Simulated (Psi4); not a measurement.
# C3H4 (cyclopropene), step by step, part 2 of 2

Psi4 1.11. Earlier steps stand in the parts before.

## Step 3: Vibrational wavenumbers at M06-2X/cc-pVDZ (density fitting) (run 2)

c3h4.in

```
memory 1.6 GB

molecule {
  0 1
  C     -1.43010316    -0.47410205    -0.71387239
  C      0.41094173     1.06214325    -1.21760345
  C      0.64837826    -0.37410530     1.22877552
  H     -3.22519180    -1.31903828    -1.22603352
  H      1.28077700     2.44093656    -2.45892864
  H      0.32240428     0.60644146     3.02763038
  H      1.99673565    -1.94455086     1.36749086
  units au
}

set basis cc-pVDZ
set t 298.15
set rotational_symmetry_number 2

e_tot, wfn = frequency("m06-2x", return_wfn=True)
```

Run with:

```sh
$ psi4 c3h4.in c3h4.out -n 1
```

c3h4.out, shortened:

```text
[...]
  Running in c1 symmetry.
[...]
  Nuclear repulsion =   63.706281354585208
[...]
  Multiplicity = 1
[...]
  Nalpha       = 11
  Nbeta        = 11
[...]
    Number of basis functions: 62
[...]
   @DF-RKS iter   1:  -116.43583580553732   -2.40375e-01   7.88227e-03 DIIS/ADIIS
[...]
   @DF-RKS iter   9:  -116.57381422678897   -6.30962e-12   7.13180e-09 DIIS
[...]
  @DF-RKS Final Energy:  -116.57381422678897
   => Energetics <=
    Nuclear Repulsion Energy =             63.7011168092274431
    One-Electron Energy =                -281.3380558856972584
    Two-Electron Energy =                 109.5900463077267375
    DFT Exchange-Correlation Energy =      -8.5269214580458890
    Empirical Dispersion Energy =           0.0000000000000000
    VV10 Nonlocal Energy =                  0.0000000000000000
    Total Energy =                       -116.5738142267889685
[...]
  -Total Gradient:
     Atom            X                  Y                   Z
    ------   -----------------  -----------------  -----------------
       1        0.000042333900    -0.000092913740     0.000082198748
       2        0.000130383963    -0.000073376683     0.000042986259
       3       -0.000019967011    -0.000306778705    -0.001009718568
       4       -0.000000569501     0.000003414395     0.000000229289
       5        0.000001059948    -0.000004863117    -0.000003591307
       6       -0.000134439789     0.000458865752     0.001031095050
       7        0.000006641846    -0.000000021759    -0.000097873206
[...]
  ==> Harmonic Vibrational Analysis <==
[...]
  Freq [cm^-1]                 624.1310            819.4292            885.5003
[...]
  IR activ [km/mol]            69.8452             19.4747              0.0000
[...]
  Freq [cm^-1]                 908.9621           1023.1946           1027.3811
[...]
  IR activ [km/mol]             5.5388             15.2306              0.0000
[...]
  Freq [cm^-1]                1074.2396           1108.9779           1193.6055
[...]
  IR activ [km/mol]            37.7578              1.4586              0.7073
[...]
  Freq [cm^-1]                1504.0596           1775.3837           3079.6412
[...]
  IR activ [km/mol]             1.9650             10.8123             56.4232
[...]
  Freq [cm^-1]                3153.4911           3289.6686           3337.9943
[...]
  IR activ [km/mol]            43.4946              2.6869              0.7947
[...]
```

Standard output:

```text
Warning: used thermodynamics relations inappropriate for low-frequency modes: ['624.1310']
```

Run time: 7 min. Hardware: 1 thread of Intel Xeon Platinum 8259CL at 2.50GHz (Skylake/Cascade Lake), shared host; peak memory 0.94 GiB.

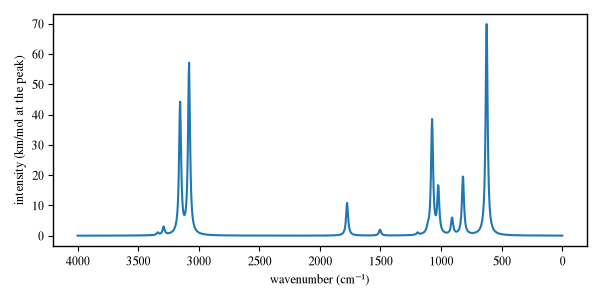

Harmonic infrared spectrum, unscaled, lines broadened by 10 cm⁻¹.

## Step 4: A single-point energy at MP2/cc-pVTZ (density fitting, density fitting for correlation) (run 3)

c3h4.sdf

```

     RDKit          3D

  7  7  0  0  0  0  0  0  0  0999 V2000
   -0.7568   -0.2509   -0.3778 C   0  0  0  0  0  0  0  0  0  0  0  0
    0.2175    0.5621   -0.6443 C   0  0  0  0  0  0  0  0  0  0  0  0
    0.3431   -0.1980    0.6502 C   0  0  0  0  0  0  0  0  0  0  0  0
   -1.7067   -0.6980   -0.6488 H   0  0  0  0  0  0  0  0  0  0  0  0
    0.6778    1.2917   -1.3012 H   0  0  0  0  0  0  0  0  0  0  0  0
    0.1706    0.3209    1.6022 H   0  0  0  0  0  0  0  0  0  0  0  0
    1.0566   -1.0290    0.7236 H   0  0  0  0  0  0  0  0  0  0  0  0
  2  1  2  0
  3  2  1  0
  3  1  1  0
  4  1  1  0
  5  2  1  0
  6  3  1  0
  7  3  1  0
M  END
$$$$
```

c3h4.py

```python
import psi4
from rdkit import Chem

psi4.set_memory(1600000000)
psi4.set_num_threads(1)
psi4.core.set_output_file('c3h4.out', False)

rd = Chem.SDMolSupplier('c3h4.sdf', removeHs=False, sanitize=False)[0]
xyz = rd.GetConformer().GetPositions()
atoms = '\n'.join(f'{a.GetSymbol()} {x:.4f} {y:.4f} {z:.4f}' for a, (x, y, z) in zip(rd.GetAtoms(), xyz))
geom = psi4.geometry('0 1\n' + atoms + '')

options = {'basis': 'cc-pVTZ', 'freeze_core': 'true'}
psi4.set_options(options)

e, wfn = psi4.energy("mp2", molecule=geom, return_wfn=True)
print('E =', round(e, 9))
```

Run with:

```sh
$ python c3h4.py
```

c3h4.out, shortened:

```text
[...]
  Running in c1 symmetry.
[...]
  Nuclear repulsion =   63.705629697263618
[...]
  Multiplicity = 1
[...]
  Nalpha       = 11
  Nbeta        = 11
[...]
    Number of basis functions: 146
[...]
   @DF-RHF iter   1:  -115.79441133504950   -4.82270e-01   2.41921e-03 DIIS/ADIIS
[...]
   @DF-RHF iter  10:  -115.86423256060907   -1.10987e-11   3.73976e-09 DIIS
[...]
    Orbital Energies [Eh]
    ---------------------
    Doubly Occupied:
       1A    -11.245844     2A    -11.243669     3A    -11.240436
       4A     -1.155215     5A     -0.820445     6A     -0.764159
       7A     -0.677181     8A     -0.593363     9A     -0.491039
      10A     -0.420906    11A     -0.356090
[...]
  @DF-RHF Final Energy:  -115.86423256060907
   => Energetics <=
    Nuclear Repulsion Energy =             63.7056296972636176
    One-Electron Energy =                -281.1230336939290169
    Two-Electron Energy =                 101.5531714360563313
    Total Energy =                       -115.8642325606090679
[...]
 Multipole Moments:
 ------------------------------------------------------------------------------------
     Multipole            Electronic (a.u.)      Nuclear  (a.u.)        Total (a.u.)
 ------------------------------------------------------------------------------------
 L = 1.  Multiply by 2.5417464519 to convert [e a0] to [Debye]
 Dipole X            :         -0.4769353            0.3877246           -0.0892107
 Dipole Y            :          0.2751429           -0.2236927            0.0514503
 Dipole Z            :         -0.9040110            0.7348698           -0.1691413
 Magnitude           :                                                    0.1980264
[...]
```

The script printed:

```text
E = -116.351443896
```

Wall time 5.1 s (1 thread of Intel Xeon Platinum 8259CL at 2.50GHz (Skylake/Cascade Lake), shared host); peak memory 0.3 GiB.

## Step 5: Results

The summary covers parts 1 to 2.

| quantity | value |
| --- | --- |
| run 1, M06-2X/cc-pVDZ: total energy at the end | -116.57382 Eh |
| run 1, M06-2X/cc-pVDZ: dipole moment | 0.53 D |
| run 1, M06-2X/cc-pVDZ: HOMO energy | -8.34 eV |
| run 1, M06-2X/cc-pVDZ: LUMO energy | 1.39 eV |
| run 1, M06-2X/cc-pVDZ: HOMO–LUMO gap | 9.72 eV |
| run 2, M06-2X/cc-pVDZ: lowest harmonic wavenumber | 624 cm⁻¹ |
| run 2, M06-2X/cc-pVDZ: highest harmonic wavenumber | 3338 cm⁻¹ |
| run 2, M06-2X/cc-pVDZ: zero-point energy | 148.4 kJ/mol |
| run 2, M06-2X/cc-pVDZ: ideal-gas entropy at 298.15 K (symmetry number 2 as used) | 57.9 cal/(mol K) |
| run 3, MP2/cc-pVTZ: total energy | -116.35144 Eh |
| run 3, MP2/cc-pVTZ: HOMO energy (Hartree–Fock orbitals) | -9.69 eV |
| run 3, MP2/cc-pVTZ: LUMO energy (Hartree–Fock orbitals) | 4.15 eV |
| run 3, MP2/cc-pVTZ: HOMO–LUMO gap (Hartree–Fock orbitals) | 13.84 eV |
| run 3, MP2/cc-pVTZ: correlation energy (3 core orbitals frozen) | -487.2 mEh |

In words: The optimisation (run 1, M06-2X/cc-pVDZ) took 3 steps and changed the energy by -0.009 eV. All 15 modes (run 2, M06-2X/cc-pVDZ) are real, so the shape is a minimum at this level. At M06-2X/cc-pVDZ: The measured dipole moment is 0.45 D (NIST CCCBDB); the computed value is 0.08 D (17 %) too high.
